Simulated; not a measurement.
## Run report: NaNiO$_{2}$, single-point calculation

System: NaNiO$_{2}$ (C2/m, 8 atoms in the cell).
Method: DFT PBE+U, scalar-relativistic, plane waves, PAW, Ueff = 6.2 eV on Ni d, spin-polarised.

The structure derives from an entry of the Crystallography Open Database. It belongs to a series of runs on one base structure; here: ferromagnetic, doubled cell. Figures and captions count atoms from 1; the log counts them from 0 in places.

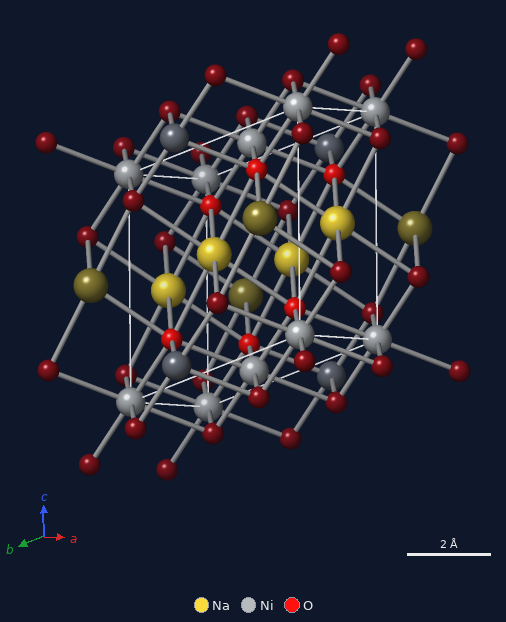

Figure 1. The input geometry (ball-and-stick view of the reduced cell, seen at an oblique angle; neighbours outside the cell are drawn fainter). An atom can appear more than once, as a periodic image.

Results in brief

```csv
quantity,value
outcome,converged
space group (tolerance 0.01 Å),C2/m (12)
electrons treated,78
free energy,−16916.6419 eV
Fermi energy,8.228 eV
gap on the k-point mesh,none (metallic)
net moment of the cell,2.00 μB
integrated absolute moment,3.41 μB
pressure,−0.02 GPa
largest force (length of the vector),0.010 eV/Å
hardware,"4 threads of Arm Neoverse V2, 24 GiB of memory available, shared host"
wall time,66 s (CPU time 4.3 min)
peak memory,3.2 GiB
```

Input
```yaml
crystal:
  lattice:
    - [2.7198258511, -1.459748358, -0.0090038424]
    - [0.7042441711, 1.459748358, 5.2862508168]
    - [-4.03116336, 0.0, 10.5905093184]
  atoms:
    - { symbol: Na, position: [0.5, 0.5, 0.0] }
    - { symbol: Ni, position: [0.0, 0.0, 0.0], spin: 3.0 }
    - { symbol: O, position: [0.2857977579, 0.2857977579, 0.2578398507] }
    - { symbol: O, position: [0.7142022421, 0.7142022421, 0.7421601494] }
    - { symbol: Na, position: [0.5, 0.5, 0.5] }
    - { symbol: Ni, position: [0.0, 0.0, 0.5], spin: 3.0 }
    - { symbol: O, position: [0.2857977579, 0.2857977579, 0.7578398506] }
    - { symbol: O, position: [0.7142022421, 0.7142022421, 0.2421601493] }
basis:
  ecutwfc: 420
  ecutrho_ratio: 4
kpoints:
  mp_grid: { grid: [12, 12, 6] }
hamiltonian:
  xc: pbe
  hubbard: { sites: [{ species: Ni, l: d, u_eff: 6.2 }] }
scf:
  occupations: { method: gaussian, width: 0.05 }
  lower_state_search: "off"
output:
  forces: true
  stress: true
  eigenvalues: true
  populations: true
  hubbard: { sites: [{ species: Ni, l: d }] }
magnetization:
  spin_polarized: true
checkpoint:
  read: start.run
  write: ck
  compress: false
  write_wavefunctions: false
  write_every: 100000
```

Command:
```bash
dft run input.yaml --threads 4 --pin off --max-ram 7168MiB --backend cpu --events-out ev --progress --plain --runs-dir out
```

Output
```
basis.fft_grid_basis auto: the FFT boxes are laid along the combinations [[1, 0, 0], [0, 1, 0], [1, -2, 1]] of the cell's own vectors, 3.087, 5.529 and 5.155 Å long. The dense box has 24×40×36 points. Along the cell's own vectors, as sized, it would have 24×40×80, 2.22 times as many. basis.fft_grid_basis: typed keeps the cell's own vectors: state it where this run's energies or levels are differenced outside the engine with another run's, or held beside a run that keeps those vectors.
Na: projections on atomic orbitals take those of the free atom [He] 2s2 2p6 3s1, of charge +0.00 (hamiltonian.pseudopotentials.projection_atoms); the dataset's partial waves leave at most 1.8e-8 of an orbital's norm unspanned inside its sphere
Ni: projections on atomic orbitals take those of the free atom [Ne] 3s2 3p6 3d8 4s2, of charge +0.00 (hamiltonian.pseudopotentials.projection_atoms); the dataset's partial waves leave at most 1.6e-6 of an orbital's norm unspanned inside its sphere
O: projections on atomic orbitals take those of the free atom [He] 2s2 2p4, of charge +0.00 (hamiltonian.pseudopotentials.projection_atoms); the dataset's partial waves leave at most 1.9e-8 of an orbital's norm unspanned inside its sphere
Engine: dft, aarch64-unknown-linux-gnu
Pseudopotentials: kind: paw
Pseudopotential: Na, paw, valence charge 9, recommended cutoff 420 eV (normal), Na.paw
Pseudopotential: Ni, paw, valence charge 18, recommended cutoff 420 eV (normal), Ni.paw
Pseudopotential: O, paw, valence charge 6, recommended cutoff 420 eV (normal), O.paw
Functional definition: PBE
  parameter kappa = 0.804
  parameter beta = 0.06672455060314922
  exchange = pbe_x(kappa = kappa, mu = beta*pi^2/3)
  correlation = pbe_c(beta = beta)
Crystal: 8 atoms, lattice volume = 83.988 Å³
Basis set: ecut = 420 eV, 1649 PW (Γ), FFT grids on a1, a2, a1−2a2+a3, exchange–correlation on 48×80×72 points (8 copies of the dense FFT grid, shifted against one another)
Bands: 51, of which v1, the nominal top of the filled ones, is band 39 counted from 1 (38 counted from 0)
Symmetry: 4 space group operations
Space group: C2/m (ITA 12), of the structure as read, at distance tolerance 4.4e-5 Å
Magnetic group: BNS 12.58 (UNI 65), of the structure as read, at distance tolerance 4.4e-5 Å
k-points: 436 of 864
Non-local potential: Na, projectors of the file, l = 0: 3, l = 1: 2, l = 2: 1
Non-local potential: Ni, projectors of the file, l = 0: 3, l = 1: 2, l = 2: 3, l = 3: 1
Non-local potential: O, projectors of the file, l = 0: 2, l = 1: 2, l = 2: 1
PAW form: soft (Blöchl's): semilocal exchange-correlation on the pseudo side does not see the compensation charge
PAW one-centre angular grid: Na, 110 points (default); XC on 64 Gauss nodes
PAW one-centre angular grid: Ni, 590 points (default); XC on 64 Gauss nodes
PAW one-centre angular grid: O, 110 points (default); XC on 64 Gauss nodes
Initial density: read from a saved state, or passed on in memory by an earlier SCF of this step, an earlier step, the calling program or the single point that the run made first
Stability of the state it starts from, as read at its close in the collinear treatment: not read negative (Ritz values of 1 − χ₀K, real part plus size of imaginary part, from 0.37 to 0.81, by its mixing steps under the symmetry group of the SCF that read it); its run was given moments
Starting moments: Σ|m| = 6 μB on 2 of 8 sites; this step starts from the density that it was given
Initial wavefunctions: pseudopotential atomic-orbital guess
Functional: x = pbe(κ = 0.804, μ = 0.2195149727645171), c = pbe(β = 0.06672455060314922)
iter 1 solved again at ethr=1.40e-7 eV; its pass at ethr=3.10e-3 eV (dr2=1.09e-4 eV) is discarded
SCF iter   1: F=—  HF=-16916.641888 eV  |F-HF|=—  |Δ(HF+E_count)|=         —  Δρ=2.82e-4 (↑2.82e-4 ↓2.72e-5)  dr2=1.85e-5  dr2_m=1.70e-5  M=2.000 μB ∫|m|=3.403 μB  β_m=0.30  ethr=1.40e-7  ⟨swp⟩=3.0  Hψ=275703  notcnv=0  defer=1
preconditioner: auto → Kerker (q_TF=auto, 2.695 Å⁻¹)  [metal: Δε(μ)=0.016 eV  Ē_g=17.672 eV  σ=0.050 eV  W_gap=0.17  n_scr=30 (ndim 8)  ℏωp=30.9 eV  f_vac=0.069  D(μ)=0.31/eV (n_scr^D=0)]
spin=Collinear: Kerker preconditioning applied to the charge; magnetization (m = ρ↑ − ρ↓) channel mixes plain (no charge-response kernel on spin).
SCF iter   2: F=—  HF=-16916.641893 eV  |F-HF|=—  |Δ(HF+E_count)|=   5.50e-6  Δρ=2.07e-4 (↑2.07e-4 ↓6.14e-5)  dr2=7.37e-6  dr2_m=1.12e-5  M=2.000 μB ∫|m|=3.403 μB  β_m=0.65  ethr=2.37e-8  ⟨swp⟩=1.0  Hψ=44481  notcnv=0
SCF iter   3: F=—  HF=-16916.641907 eV  |F-HF|=—  |Δ(HF+E_count)|=   1.34e-5  Δρ=1.44e-4 (↑1.44e-4 ↓4.26e-5)  dr2=1.59e-5  dr2_m=2.54e-6  M=2.000 μB ∫|m|=3.401 μB  β_m=0.57  ethr=9.45e-9  ⟨swp⟩=2.0  Hψ=77614  notcnv=0
SCF iter   4: F=—  HF=-16916.641906 eV  |F-HF|=—  |Δ(HF+E_count)|=   6.49e-7  Δρ=4.89e-5 (↑2.91e-5 ↓4.89e-5)  dr2=6.84e-7  dr2_m=9.92e-7  M=2.000 μB ∫|m|=3.399 μB  β_m=0.79  ethr=9.45e-9  ⟨swp⟩=2.0  Hψ=77359  notcnv=0
SCF iter   5: F=—  HF=-16916.641908 eV  |F-HF|=—  |Δ(HF+E_count)|=   1.47e-6  Δρ=2.05e-5 (↑2.05e-5 ↓1.69e-5)  dr2=1.49e-7  dr2_m=2.01e-7  M=2.000 μB ∫|m|=3.398 μB  β_m=0.88  ethr=8.77e-10  ⟨swp⟩=2.0  Hψ=70629  notcnv=0
SCF iter   6: F=-16916.641908 eV  HF=-16916.641908 eV  |F-HF|=8.82e-9  |Δ(HF+E_count)|=   2.99e-7  Δρ=6.74e-6 (↑6.74e-6 ↓4.67e-6)  dr2=4.51e-8  dr2_m=1.13e-8  M=2.000 μB ∫|m|=3.397 μB  ethr=1.28e-10  ⟨swp⟩=5.3  Hψ=175360  notcnv=0
SCF 1 converged in 6 iterations: F = -16916.641908 eV  dr2 = 4.51e-8
  greatest PAW one-centre occupation: 1.001 electrons in one spin orbital (limit 2), on the Ni atom at site 5 (counted from 0), in its partial waves of l = 1
```

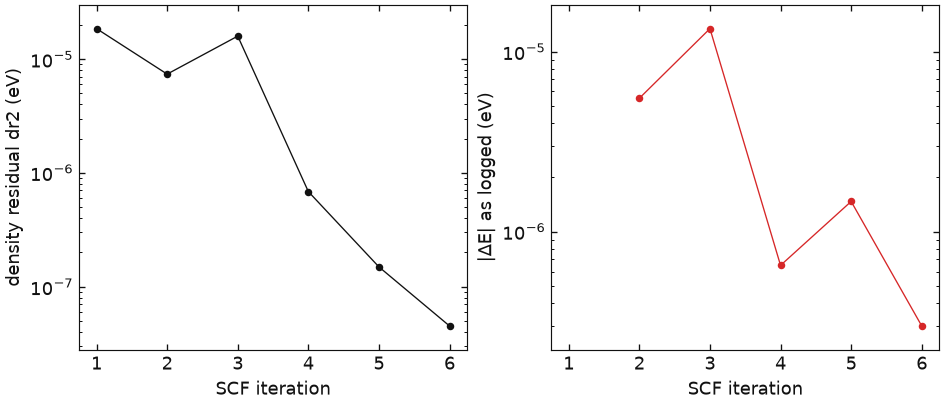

Figure 2. Convergence of the self-consistent field: density residual dr2 and size of the energy change against the SCF iteration. The residual comes down, with one marked jump up, by a factor of about 2, at step 3.

```
SCF converged after 6 iterations
Magnetization: 2.0000 μB (40.0000 up, 38.0000 down)
Absolute magnetization: 3.4071 μB (∫|ρ↑−ρ↓|, with the PAW one-centre terms)
Spin contamination: 0.4584 ħ² per cell (⟨S²⟩ above its minimum at these occupations)
Per-site moments (μB) at R_I (Å): [(0.0003034855236154, 0.9726377783798162), (1.2458496154512326, 0.8055003011035111), (-0.1388894711574796, 0.8055003011035116), (-0.13888947115747963, 0.8055003011035116), (0.0003034855236154, 0.9726377783798162), (1.2458496154512326, 0.8055003011035111), (-0.13888947115747957, 0.8055003011035111), (-0.13888947115747957, 0.8055003011035117)]
Free energy (F): -16916.641908 eV
Harris-Foulkes:  -16916.641908 eV  (|F-HF|=8.82e-9)
Internal energy: -16916.641531 eV  (E = F + TS)
E sigma→0 (E₀):  -16916.641719 eV
Entropy (-TS):   -0.000377 eV (-0.047 meV/atom)
Fermi energy:    8.227786 eV
--- Per-component energies (eV) ---
  E_band       = -1274.436742
  E_kinetic    = 1489.041179
  E_local      = -12691.199737  (includes V_loc(G=0)·N_el)
  E_nonlocal   = 1691.802705
  E_hartree    = 5112.011425
  E_xc         = -539.901537
  E_vxc        = -691.667443  (∫ρ·V_xc dr)
  E_hubbard    = 3.432517  (on-site DFT+U / exact-exchange correction)
  E_vhub       = -43.955335  (the Hubbard potential's part of the band-sum identity)
  E_paw        = -4408.057895  (= ΣΔE_a)
  E_vpaw       = -1252.496677  (= ΣTr[D̂ρ^β])
  E_aug_tail   = 0.010626  (compensation charges beyond the density's cutoff)
  E_ewald      = -7573.780815
  E_smearing   = -0.000377  (= −TS)
  E_closure    = -0.000000  (closes the sum)
  Σ components = -16916.641908   (vs F -16916.641908, Δ=0.00e0)
--- Forces (eV/Å), atoms counted from 1 ---
  atom   1  Na     0.00000000     0.00000000     0.00000000
  atom   2  Ni     0.00000000     0.00000000     0.00000000
  atom   3  O      0.00703041    -0.00010845     0.00734331
  atom   4  O     -0.00703041     0.00010845    -0.00734331
  atom   5  Na     0.00000000     0.00000000    -0.00000000
  atom   6  Ni     0.00000000     0.00000000    -0.00000000
  atom   7  O      0.00703041    -0.00010845     0.00734331
  atom   8  O     -0.00703041     0.00010845    -0.00734331
  max |Σ_I F_I| component: 2.71e-20 eV/Å
--- Stress (GPa, compression-positive) ---
        0.014183       0.000631      -0.066752
        0.000596      -0.057712       0.000897
       -0.066639       0.000809      -0.013995
  P = ⅓ Tr σ = -0.0192 GPa (-0.192 kbar)
--- Band table (eV; the first three rows and the last of 872) ---
  k-point 0 ↑: bands = ["-96.0926", "-96.0910", "-56.5215", "-56.5007", "-56.4820", "-56.4778", "-56.3350", "-56.3324", "-41.7570", "-41.7325", "-13.8726", "-13.7268", "-13.6551", "-13.6247", "-13.6060", "-13.6044", "-9.8150", "-8.5380", "-8.5324", "-8.3084", "1.3077", "1.5039", "1.7305", "1.7647", "2.3109", "2.9968", "3.0383", "3.3550", "3.4064", "3.7488", "4.1955", "4.9423", "5.5084", "5.7958", "6.4712", "7.1974", "7.2142", "7.4555", "8.0149", "8.1780", "8.8069", "9.2358", "12.3374", "16.0881", "16.2185", "17.9438", "18.3126", "18.5281", "20.5434", "21.4526", "23.3618"]
  k-point 1 ↑: bands = ["-96.0924", "-96.0911", "-56.5201", "-56.5021", "-56.4817", "-56.4781", "-56.3349", "-56.3326", "-41.7553", "-41.7341", "-13.8559", "-13.7204", "-13.6520", "-13.6317", "-13.6250", "-13.6080", "-9.7403", "-8.6608", "-8.4919", "-8.3220", "1.3606", "1.6340", "1.7724", "1.8034", "2.3189", "2.9297", "3.0124", "3.2610", "3.3135", "3.4148", "4.6640", "4.9628", "5.4721", "5.9445", "6.5360", "6.9367", "7.2554", "7.4043", "7.9859", "8.0887", "8.7668", "9.0462", "12.7228", "15.8772", "16.4833", "18.0727", "18.3678", "18.6145", "20.5906", "21.5000", "23.4489"]
  k-point 2 ↑: bands = ["-96.0920", "-96.0912", "-56.5164", "-56.5059", "-56.4810", "-56.4789", "-56.3344", "-56.3331", "-41.7508", "-41.7385", "-13.8095", "-13.7030", "-13.6761", "-13.6525", "-13.6414", "-13.6172", "-9.5313", "-8.9137", "-8.4533", "-8.3581", "1.4914", "1.7161", "1.9990", "2.0132", "2.3354", "2.6869", "2.9502", "2.9887", "3.1881", "3.2051", "4.8616", "5.3238", "5.4821", "6.2950", "6.4042", "6.7370", "7.2148", "7.3296", "7.8493", "7.9029", "8.6730", "8.7170", "13.6058", "15.3563", "17.0821", "17.9874", "18.5605", "18.9200", "20.9354", "21.5619", "22.7421"]
  k-point 435 ↓: bands = ["-94.4323", "-94.4323", "-54.9922", "-54.9922", "-54.9559", "-54.9559", "-54.5232", "-54.5232", "-41.7358", "-41.7358", "-13.7884", "-13.7884", "-13.7155", "-13.7155", "-13.6308", "-13.6308", "-8.9003", "-8.9003", "-8.5347", "-8.5347", "2.4015", "2.4015", "2.9463", "2.9463", "3.5838", "3.5838", "4.5701", "4.5701", "4.8486", "4.8486", "5.5621", "5.5621", "6.0530", "6.0530", "6.3264", "6.3264", "6.6838", "6.6838", "10.9650", "10.9650", "11.3890", "11.3890", "16.8210", "16.8210", "18.6581", "18.6581", "19.0198", "19.0198", "20.6463", "20.6463", "21.2206"]
Occupation matrices written to [file]
--- Löwdin populations: 8 sites ---
  site symbol       q [e]    m [muB]
     0     Na      8.2714     0.0074
     1     Ni     16.7499     1.2901
     2      O      6.9096    -0.1533
     3      O      6.9096    -0.1533
     4     Na      8.2714     0.0074
     5     Ni     16.7499     1.2901
     6      O      6.9096    -0.1533
     7      O      6.9096    -0.1533
  spilling = 0.004093 (of n_electrons = 78.000000)
--- Occupation matrices: 2 shells (run DFT+U table (all-electron-ortho-atomic); ε = 9.40e-3) ---
  Ni1 d_3D: site group C2h (2/m); on the run's cell Ci (-1)
  Ni1 d_3D up     Tr n = 4.7419  λ = 0.757 0.990 0.998 0.998 0.999  [yz 0.70 Bg(1.00)/Ag(1.00) | 4× z2 0.25 Ag(0.75)/Ag(1.00)]
  Ni1 d_3D dn     Tr n = 3.4549  λ = 0.169 0.293 0.997 0.998 0.998  [xz 0.58 Ag(1.00)/Ag(1.00) | yz 0.66 Bg(1.00)/Ag(1.00) | 3× z2 0.33 Ag(0.67)/Ag(1.00)]
  Ni5 d_3D: site group C2h (2/m); on the run's cell Ci (-1)
  Ni5 d_3D up     Tr n = 4.7419  λ = 0.757 0.990 0.998 0.998 0.999  [yz 0.70 Bg(1.00)/Ag(1.00) | 4× z2 0.25 Ag(0.75)/Ag(1.00)]
  Ni5 d_3D dn     Tr n = 3.4549  λ = 0.169 0.293 0.997 0.998 0.998  [xz 0.58 Ag(1.00)/Ag(1.00) | yz 0.66 Bg(1.00)/Ag(1.00) | 3× z2 0.33 Ag(0.67)/Ag(1.00)]
  Tr n, λ and their labels are of the run-group-symmetrised matrices; stabiliser: 4 of 8 elements of G0×{1,Θ} (closed), max defect 1.2e-15 at τ = 2.0e-3
```

File populations.tsv
```
# site	symbol	l	j	q_up	q_dn
# orbitals = lowdin
# n_electrons = 78.000000
# spilling = 0.004093
# projection_atom_Na: [He] 2s2 2p6 3s1
# projection_atom_Ni: [Ne] 3s2 3p6 3d8 4s2
# projection_atom_O: [He] 2s2 2p4
0	Na	0_2S	-	0.990257	0.990209
0	Na	0_3S	-	0.151647	0.144035
0	Na	1_2P	-	2.997460	2.997750
1	Ni	0_3S	-	0.997632	0.997742
1	Ni	0_4S	-	0.261875	0.244173
1	Ni	1_3P	-	2.999108	2.999088
1	Ni	2_3D	-	4.761365	3.488907
2	O	0_2S	-	0.931918	0.920503
2	O	1_2P	-	2.446216	2.610928
3	O	0_2S	-	0.931918	0.920503
3	O	1_2P	-	2.446216	2.610928
4	Na	0_2S	-	0.990257	0.990209
4	Na	0_3S	-	0.151647	0.144035
4	Na	1_2P	-	2.997460	2.997750
5	Ni	0_3S	-	0.997632	0.997742
5	Ni	0_4S	-	0.261875	0.244173
5	Ni	1_3P	-	2.999108	2.999088
5	Ni	2_3D	-	4.761365	3.488907
6	O	0_2S	-	0.931918	0.920503
6	O	1_2P	-	2.446216	2.610928
7	O	0_2S	-	0.931918	0.920503
7	O	1_2P	-	2.446216	2.610928
```

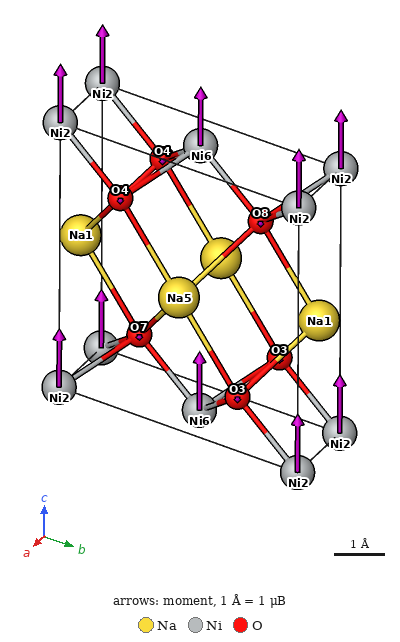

Figure 3. Magnetic moments of the sites as pink arrows (ball-and-stick view of the reduced cell, seen slightly off an axis; atoms are numbered from 1 in the order of the input); small moments hardly show. The run is collinear, so the axis drawn is arbitrary. Site moments: Ni2, Ni6 (1.25 μB); all 4 O atoms (−0.14 μB). They are counted near the atoms and needn't add up to the moment of the cell.
